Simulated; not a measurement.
# Preparing ZrO2 (P2_1/c) as a host crystal

Aim: the runs on the perfect crystal ZrO2 (P2_1/c) that a defect calculation needs first.

Main program and level: unnamed code; plane-wave PAW DFT, PBEsol; relaxation of the host's cell and atoms; PAW set soft_1, in the first sound run; inputs show where later runs differ.

**1. The starting structure**

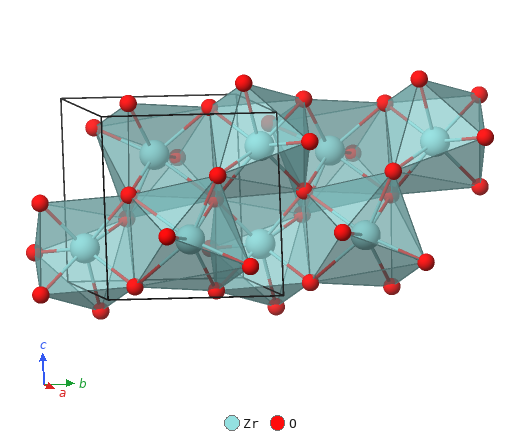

The starting structure, seen slightly off an axis (zirconium light teal, oxygen red). 1×2×1 cells are drawn. Some periodic images of atoms are drawn too.

**2. Host cell relaxation**

Cell and atoms are relaxed together, until forces and stress fall under their thresholds.

cell/input.yaml

```yaml
crystal:
  lattice:
    - [5.1539878, 0.0, 0.0]
    - [0.0, 5.2281087, 0.0]
    - [-0.873866, 0.0, 5.2575678]
  atoms:
    - { symbol: Zr, position: [0.72369083, 0.95785343, 0.79040241] }
    - { symbol: Zr, position: [0.72369083, 0.54214657, 0.29040241] }
    - { symbol: Zr, position: [0.27630917, 0.45785343, 0.70959759] }
    - { symbol: Zr, position: [0.27630917, 0.04214657, 0.20959759] }
    - { symbol: O, position: [0.0692086, 0.16628806, 0.84382813] }
    - { symbol: O, position: [0.0692086, 0.33371194, 0.34382813] }
    - { symbol: O, position: [0.55069697, 0.25742044, 0.02139567] }
    - { symbol: O, position: [0.44930303, 0.75742044, 0.47860433] }
    - { symbol: O, position: [0.55069697, 0.24257956, 0.52139567] }
    - { symbol: O, position: [0.44930303, 0.74257956, 0.97860433] }
    - { symbol: O, position: [0.9307914, 0.66628806, 0.65617187] }
    - { symbol: O, position: [0.9307914, 0.83371194, 0.15617187] }
basis:
  ecutwfc: 420
  xc_grid: 2
hamiltonian:
  xc: pbesol
  pseudopotentials: { kind: paw, paw: { folder: soft_1 }, xc_functional: pbe }
kpoints:
  mp_grid: { grid: [6, 6, 5] }
scf:
  occupations: { method: fixed }
  max_iter: 100
relax:
  f_tol: 0.005
  max_steps: 60
  cell: {}
output:
  forces: true
  stress: true
checkpoint:
  write: "../cell.run"
  compress: false
  write_wavefunctions: false
  write_every: 100000
```

Launch:

```bash
> dft run input.yaml --threads 32 --pin off --max-ram 84787MiB --backend cuda --events-out ev --progress --plain --runs-dir out --max-vram 78GiB
```

Numbers of over 12 decimals in the logs are rounded to 6 here.

What it wrote:

```text
[... repeated set-up lines and file paths are left out, and long positions are rounded to six places ...]
Engine: dft, aarch64-unknown-linux-gnu
Pseudopotentials: kind: paw
Pseudopotential: Zr, paw, valence charge 12, recommended cutoff 420 eV (normal), soft_1/Zr.paw
Pseudopotential: O, paw, valence charge 6, recommended cutoff 420 eV (normal), soft_1/O.paw
Functional definition: PBEsol
  exchange = pbesol_x
  correlation = pbesol_c
[...]
Crystal: 12 atoms, lattice volume = 141.668 Å³
Basis set: ecut = 420 eV, 2769 PW (Γ), exchange–correlation on 72×72×72 points (8 copies of the dense FFT grid, shifted against one another)
Bands: 60, of which v1, the nominal top of the filled ones, is band 48 counted from 1 (47 counted from 0)
Symmetry: 4 space group operations
Space group: P21/c (ITA 14), of the structure as read, at distance tolerance 5.2e-5 Å
k-points: 64 of 180
Non-local potential: Zr, projectors of the file, l = 0: 3, l = 1: 2, l = 2: 2, l = 3: 1
Non-local potential: O, projectors of the file, l = 0: 2, l = 1: 2, l = 2: 1
PAW form: soft (Blöchl's): semilocal exchange-correlation on the pseudo side does not see the compensation charge
PAW frozen core: Zr, regenerated for the run's functional, and the local potential with it (the file was generated under x = pbe(κ = 0.804, μ = 0.219515), c = pbe(β = 0.066725))
PAW frozen core: O, regenerated for the run's functional, and the local potential with it (the file was generated under x = pbe(κ = 0.804, μ = 0.219515), c = pbe(β = 0.066725))
PAW one-centre angular grid: Zr, 590 points (default); XC on 64 Gauss nodes
PAW one-centre angular grid: O, 110 points (default); XC on 64 Gauss nodes
Initial density: superposition of atomic densities (chi_scale 0.1, normalization cell, long waves kept (reshape's long-wave potential 0.02 eV rms))
Initial wavefunctions: pseudopotential atomic-orbital guess
[...]
Functional: x = pbesol(κ = 0.804, μ = 0.123457), c = pbesol(β = 0.046)
SCF iter   1: F=—  HF=-21023.572577 eV  |Δ(HF+E_count)|=         —  Δρ=5.12e-2  dr2=3.32e0  Hψ=12854
preconditioner: auto → Resta (q_TF=auto, 2.557 Å⁻¹)  ε∞=4.1  [insulator: Δε(μ)=3.447 eV  Ē_g=16.698 eV  n_scr=34 (ndim 8)  ℏωp=29.3 eV  f_vac=0.000  ε∞_Penn≈4.1]
SCF iter   2: F=—  HF=-21023.315486 eV  |Δ(HF+E_count)|=   2.57e-1  Δρ=3.02e-2  dr2=1.10e0  Hψ=4496
SCF iter   3: F=—  HF=-21023.238247 eV  |Δ(HF+E_count)|=   7.72e-2  Δρ=1.38e-2  dr2=2.76e-1  Hψ=5095
automatic band count: iteration 3 solves 56 bands in place of 60: the levels show a gap, and the empty bands left out lie too high to hold charge; the band table lists the bands solved (type scf.n_extra_bands for more)
[...]
SCF 1 converged in 9 iterations: F = -21023.195216 eV  dr2 = 3.51e-8
  greatest PAW one-centre occupation: 0.996 electrons in one spin orbital (limit 2), on the Zr atom at site 2 (counted from 0), in its partial waves of l = 0
relax step   1: F+E_penalty+E_count = -21023.19521624 eV  Δ(F+E_penalty+E_count) = +0.000e0 eV  max|allowed force component| = 6.885e-2 eV/Å  Δτ_max = 0.0000 Å  P = -3.245 GPa  Ω = 141.668 Å³  (9 SCF iters, dr2 threshold 1.00e-7 eV, accepted)
[... the SCF cycles and remarks between the steps are left out from here to the last step ...]
relax step   2: F+E_penalty+E_count = -21023.22150219 eV  Δ(F+E_penalty+E_count) = -2.629e-2 eV  max|allowed force component| = 4.329e-2 eV/Å  Δτ_max = 0.0075 Å  P = +0.820 GPa  Ω = 139.136 Å³  energy of the carried Pulay correction = +6.635e-3 eV  (6 SCF iters, dr2 threshold 1.20e-6 eV, accepted)
relax step   8: F+E_penalty+E_count = -21023.21772392 eV  Δ(F+E_penalty+E_count) = -1.603e-4 eV  max|allowed force component| = 9.122e-4 eV/Å  Δτ_max = 0.0022 Å  P = -0.003 GPa  Ω = 139.538 Å³  energy of the carried Pulay correction = +1.378e-4 eV  (5 SCF iters, dr2 threshold 2.41e-8 eV, accepted)
[...]
iter 1 solved again at ethr=1.64e-8 eV; its pass at ethr=3.10e-3 eV (dr2=1.57e-5 eV) is discarded
SCF iter   1: F=—  HF=-21023.217613 eV  |Δ(HF+E_count)|=         —  Δρ=3.72e-6  dr2=5.83e-9  Hψ=24512
[...]
SCF iter   2: F=—  HF=-21023.217598 eV  |Δ(HF+E_count)|=   1.48e-5  Δρ=1.86e-6  dr2=1.31e-9  Hψ=7814
SCF iter   3: F=—  HF=-21023.217598 eV  |Δ(HF+E_count)|=  8.66e-10  Δρ=9.58e-7  dr2=4.03e-10  Hψ=4615
SCF iter   4: F=-21023.217598 eV  HF=-21023.217598 eV  |Δ(HF+E_count)|=  4.47e-10  Δρ=2.96e-7  dr2=9.32e-11  Hψ=20396
SCF 9 converged in 4 iterations: F = -21023.217598 eV  dr2 = 9.32e-11
relax step   9: F+E_penalty+E_count = -21023.21759774 eV  Δ(F+E_penalty+E_count) = +1.262e-4 eV  max|allowed force component| = 9.071e-4 eV/Å  Δτ_max = 0.0000 Å  P = -0.004 GPa  Ω = 139.538 Å³  stress off target by 9.27e-3 GPa  SCF on the basis re-selected at this cell (its energy is not comparable with the rows above)  (4 SCF iters)
basis re-selected at this cell: Δ(F+E_penalty+E_count) = +1.262e-4 eV, ΔP = -0.001 GPa vs the last step (what re-selecting the basis moved, of the pressure what is left beyond the Pulay correction that the steps carried, after the strain that the cell walked [...]
SCF converged after 4 iterations
Free energy (F): -21023.217598 eV
Harris-Foulkes:  -21023.217598 eV  (|F-HF|=2.55e-11)
Internal energy: -21023.217598 eV  (E = F + TS)
E sigma→0 (E₀):  -21023.217598 eV
Fermi energy:    10.443520 eV
--- Per-component energies (eV) ---
  E_band       = -364.934221
  E_kinetic    = 2618.861253
  E_local      = -4937.108270  (includes V_loc(G=0)·N_el)
  E_nonlocal   = 714.969085
  E_hartree    = 1713.916935
  E_xc         = -1187.478902
  E_vxc        = -1464.820974  (∫ρ·V_xc dr)
  E_paw        = -12892.315557  (= ΣΔE_a)
  E_vpaw       = -724.675332  (= ΣTr[D̂ρ^β])
  E_aug_tail   = 0.006124  (compensation charges beyond the density's cutoff)
  E_ewald      = -7055.013453
  E_core_change = 0.945187  (= ΣΔE_core)
  E_smearing   = -0.000000  (= −TS)
  E_closure    = -0.000000  (closes the sum)
  Σ components = -21023.217598   (vs F -21023.217598, Δ=0.00e0)
--- Forces (eV/Å), atoms counted from 1 ---
  atom   1  Zr    -0.00000920     0.00000145     0.00003324
  atom   2  Zr    -0.00000920    -0.00000145     0.00003324
  atom   3  Zr     0.00000920     0.00000145    -0.00003324
  atom   4  Zr     0.00000920    -0.00000145    -0.00003324
  atom   5  O      0.00090714     0.00055178    -0.00005568
  atom   6  O      0.00090714    -0.00055178    -0.00005568
  [... 6 more lines of this table ...]
  max |Σ_I F_I| component: 1.08e-19 eV/Å
--- Stress (GPa, compression-positive) ---
       -0.004548       0.000000       0.001149
        0.000000       0.002452       0.000000
        0.001149       0.000000      -0.008989
  P = ⅓ Tr σ = -0.0037 GPa (-0.037 kbar)
--- Band table (eV; the first three rows and the last of 64) ---
  k-point 0: bands = ["-36.8815", "-36.8138", "-36.8059", "-36.8037", "-15.6209", "-15.5577", "-15.5555", "-15.1895", "-15.0957", [... rest cut ...]
  k-point 1: bands = ["-36.8747", "-36.8187", "-36.8060", "-36.8055", "-15.5845", "-15.5185", "-15.4929", "-15.2361", "-15.1607", [... rest cut ...]
--- Relaxed structure (7 steps of the walk, 7 accepted, 2 SCFs on fresh bases) ---
  F+E_penalty+E_count = -21023.21759774 eV   max|allowed force component| = 9.071e-4 eV/Å   (the final SCF, on the basis selected at the relaxed cell)
  cell:  # Å, volume = 139.5383 Å³
    - [5.127908, 7.896461396187345e-19, -0.0071125]
    - [8.010022554694678e-19, 5.211228, 5.831122196204252e-18]
    - [-0.876700, 5.730093496267719e-18, 5.222932]
  atoms:
    - { symbol: Zr, position: [0.722848, 0.956728, 0.790526] }
    - { symbol: Zr, position: [0.722848, 0.543272, 0.290526] }
    - { symbol: Zr, position: [0.277152, 0.456728, 0.709474] }
    - { symbol: Zr, position: [0.277152, 0.043272, 0.209474] }
    - { symbol: O, position: [0.069978, 0.163525, 0.841347] }
    - { symbol: O, position: [0.069978, 0.336475, 0.341347] }
  [... 6 more lines of this table ...]
```

Run time: 6.4 s. Hardware: 1 × NVIDIA GB200 with 32 threads of Arm Neoverse V2, shared host; peak memory 1 GiB; 25 s of CPU time.

Step by step:

```csv
step,energy less that of the first step (eV),largest force component (eV/Å),pressure (GPa),volume (Å³)
1,0.0000,0.0688,-3.25,141.67
2,-0.0263,0.0433,0.82,139.14
3,-0.0268,0.0229,0.04,139.65
4,-0.0269,0.0143,-0.04,139.69
5,-0.0272,0.0073,-0.01,139.64
6,-0.0274,0.0029,0.01,139.59
7,-0.0223,0.0029,-0.06,139.59
8,-0.0225,0.0009,0.00,139.54
9*,-0.0224,0.0009,0.00,139.54
```

Relaxation steps marked * repeat the geometry before them on a plane-wave basis chosen anew for their cell, so energy and pressure can jump there. The log counts 2 steps on a newly chosen plane-wave basis, not all of them marked here; energy and pressure can jump at such steps.

Forces are held to the 4 operations that the run works with; a distortion that breaks them can't arise in this run.

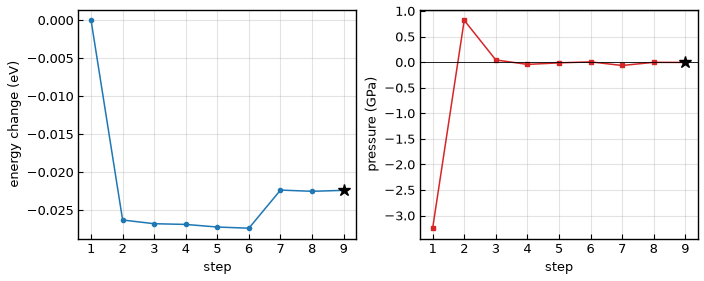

Energy and pressure along the relaxation. Stars mark steps on a basis chosen anew.

```csv
cell as run,before,after,change
a (Å),5.154,5.128,-0.5 %
b (Å),5.228,5.211,-0.3 %
c (Å),5.330,5.296,-0.6 %
β (°),99.44,99.61,+0.2 %
volume (Å³/atom),11.81,11.63,-1.5 %
```

The atoms that moved most (Å, as changes of fractional coordinates times the final cell):

```csv
atom,dx,dy,dz,length
O12,-0.006,0.014,0.013,0.020
O6,0.006,0.014,-0.013,0.020
O11,-0.006,-0.014,0.013,0.020
O5,0.006,-0.014,-0.013,0.020
Zr2,-0.004,0.006,0.001,0.007
Zr1,-0.004,-0.006,0.001,0.007
Zr4,0.004,0.006,-0.001,0.007
Zr3,0.004,-0.006,-0.001,0.007
```

Numbers from this step:

* pressure: -0.003695 GPa

The relaxation ends with a largest force component of 9.1e-4 eV/Å and a pressure of 0.00 GPa.

**3. Dielectric tensors of the host**

The response to a uniform electric field gives the electronic dielectric tensor.

This step: plane-wave PAW DFPT, PBEsol; dielectric tensors, Born charges and zone-centre modes of the host; PAW set soft_1.

eps/input.yaml

```yaml
crystal:
  lattice:
    - [5.1279083163, 0.0, -0.0071125001]
    - [0.0, 5.2112279209, 0.0]
    - [-0.8766996267, 0.0, 5.2229316043]
  atoms:
    - { symbol: Zr, position: [0.7228482262, 0.956728372, 0.7905263313] }
    - { symbol: Zr, position: [0.7228482262, 0.543271628, 0.2905263313] }
    - { symbol: Zr, position: [0.2771517738, 0.456728372, 0.7094736687] }
    - { symbol: Zr, position: [0.2771517738, 0.043271628, 0.2094736687] }
    - { symbol: O, position: [0.0699781314, 0.1635245298, 0.8413470271] }
    - { symbol: O, position: [0.0699781314, 0.3364754702, 0.3413470271] }
    - { symbol: O, position: [0.5513387855, 0.2577180443, 0.0204873365] }
    - { symbol: O, position: [0.4486612145, 0.7577180443, 0.4795126635] }
    - { symbol: O, position: [0.5513387855, 0.2422819557, 0.5204873365] }
    - { symbol: O, position: [0.4486612145, 0.7422819557, 0.9795126635] }
    - { symbol: O, position: [0.9300218686, 0.6635245298, 0.6586529729] }
    - { symbol: O, position: [0.9300218686, 0.8364754702, 0.1586529729] }
basis:
  ecutwfc: 420
hamiltonian:
  xc: pbesol
  pseudopotentials: { kind: paw, paw: { folder: soft_1 }, xc_functional: pbe }
kpoints:
  mp_grid: { grid: [5, 5, 5] }
scf:
  occupations: { method: fixed }
  max_iter: 100
phonons:
  method: dfpt
  dielectric: true
  rigid_motions: translations
```

What it wrote:

```text
[...]
Crystal: 12 atoms, lattice volume = 139.538 Å³
Basis set: ecut = 420 eV, 2735 PW (Γ), exchange–correlation on 72×72×72 points (8 copies of the dense FFT grid, shifted against one another)
Bands: 60, of which v1, the nominal top of the filled ones, is band 48 counted from 1 (47 counted from 0)
Symmetry: 4 space group operations
k-points: 63 of 125 (irreducible under 1 space group operation, time reversal used)
[...]
SCF iter   1: F=—  HF=-21023.643651 eV  |Δ(HF+E_count)|=         —  Δρ=5.20e-2  dr2=3.43e0  Hψ=12273
[...]
SCF iter   2: F=—  HF=-21023.354011 eV  |Δ(HF+E_count)|=   2.90e-1  Δρ=3.06e-2  dr2=1.13e0  Hψ=4608
[...]
SCF iter  11: F=-21023.217618 eV  HF=-21023.217618 eV  |Δ(HF+E_count)|=  6.84e-10  Δρ=1.97e-7  dr2=5.66e-11  Hψ=23947
SCF 1 converged in 11 iterations: F = -21023.217618 eV  dr2 = 5.66e-11
[...]
the response reads at least the filled bands of the reference SCF and the lowest empty band at each k-point, and that SCF's band table does not vouch for those bands. The notice of the band table in this run's record says why
[...]
NSCF: frozen V_eff on 1 k-points
[...]
NSCF: frozen V_eff on 39 k-points, pencils in batches of 32, up to order 240
[...]
DFPT response loops at q = (0, 0, 0) (fractional): preconditioner auto → Resta (q_TF=auto, 2.563 Å⁻¹)  ε∞=4.1 (no band partly filled); β = 1.00, the filter's whole step (`scf.mixing.beta` (0.50) is not read by the response loops at its default; [...]
[...]
DFPT response loops at Γ: preconditioner auto → Resta (q_TF=auto, 2.563 Å⁻¹)  ε∞=4.1 (no band partly filled); β = 1.00, the filter's whole step (`scf.mixing.beta` (0.50) is not read by the response loops at its default; [...]
── the response to a field inside a basis, on 6×6×6 k-points: an SCF that follows is theirs, and a resumed run solves both again ──
[...]
SCF 1 converged in 5 iterations: F = -21023.002618 eV  dr2 = 3.06e-8
[...]
SCF converged after 11 iterations
[...]
296.27      1             2.9694
        307.36      1             0.0000
        308.48      1            71.9658
        312.73      1             0.0000
        324.38      1             0.0000
        337.52      1             0.0000
        340.78      1            30.3565
        348.62      1            55.1999
        375.43      1             0.0000
        377.34      1             0.0000
        390.24      1            52.0718
        404.15      1            30.2893
        458.99      1             0.0000
        467.56      1            18.4956
        475.21      1            30.8649
        479.77      1             0.0000
        525.21      1             0.0000
        536.05      1             0.0000
        560.89      1            14.4302
        591.76      1             0.0000
        617.77      1             0.0000
        625.98      1             0.1253
        703.25      1            18.1510
        736.10      1             0.0000
  optical modes at Γ + LO–TO along q̂ = [1.0000, 0.0000, 0.0000]:
      ω (cm⁻¹)  modes    IR ((D/Å)²/amu)
        106.77      1             0.0000
        167.86      1             0.0000
        174.00      1             0.0000
        175.19      1             0.0654
        183.06      1             0.0000
        219.49      1             0.0000
        233.70      1             6.0832
        238.28      1             0.0081
        249.10      1            19.3788
        296.80      1             0.4778
        307.36      1             0.0000
        312.73      1             0.0000
        324.38      1             0.0000
        337.52      1             0.0000
        340.78      1            30.3565
        348.40      1            50.7268
[...]
optical modes at Γ + LO–TO along q̂ = [0.0000, 1.0000, 0.0000]:
      ω (cm⁻¹)  modes    IR ((D/Å)²/amu)
[...]
optical modes at Γ + LO–TO along q̂ = [0.0000, 0.0000, 1.0000]:
      ω (cm⁻¹)  modes    IR ((D/Å)²/amu)
[...]
467.56      1            18.4956
        471.48      1            29.4439
        479.77      1             0.0000
        525.21      1             0.0000
        536.05      1             0.0000
        560.89      1            14.4302
        591.76      1             0.0000
        617.77      1             0.0000
        625.98      1             0.1253
        654.51      1            90.1969
        706.80      1            24.6418
        736.10      1             0.0000
```

Wall time 17 s (1 × NVIDIA GB200 with 32 threads); peak memory 3.2 GiB.

The column dr2 measures how far the density is from self-consistency, as an energy; F and HF (Harris–Foulkes) agree once it is small.

Electronic dielectric tensor:

```
5.40 0.00 0.17
0.00 5.46 0.00
0.17 0.00 5.07
```

Static dielectric tensor:

```
23.33  0.00  1.23
 0.00 21.49  0.00
 1.23  0.00 17.10
```

The principal values of the electronic dielectric tensor are 5.00, 5.46 and 5.47. The principal values of the static dielectric tensor are 16.87, 21.49 and 23.57.

[end of part 1 of 2]

[Logs are printed without paths, hosts, clocks, repeated set-up lines and the standing remarks that a program may print on its own settings, such as how far it seeks lower states.]

[Hosts, paths, dates, database ids (printed as entryN), source tags and the programs' standing remarks are cut or masked in the printed files.]

[Runs of the host that timed out are not shown.]

[For some hosts the program warned that the k-mesh of the response run may be too coarse for force constants and the static dielectric constant; such warnings are not always shown.]
